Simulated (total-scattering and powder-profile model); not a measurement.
# How far must one measure? G(r) of Ba₃MnN₃ and the range of Q

Ba₃MnN₃ (space group P6₃/m, No. 176); a = 8.203 Å and c = 5.534 Å (computed by DFT). G(r) was computed from the structure for X-rays, with the data cut at Q = 8 and 18 Å⁻¹.

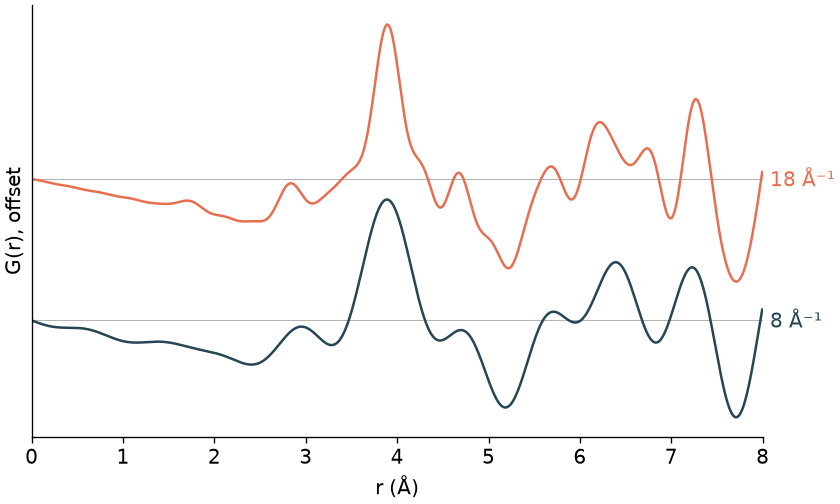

Two distances can be told apart only if they differ by about π/Q_max, which is 0.39 Å at 8 Å⁻¹ and 0.17 Å at 18 Å⁻¹. Thermal motion sets another limit: the pairs at the first distance alone give a peak about 0.31 Å wide, however far the data go. The cut also leaves ripples around every peak, with a period of about 2π/Q_max, 0.79 Å in the lowest curve. They are no distances, though they look like small peaks. The run says nothing on whether this crystal structure is the stable one.
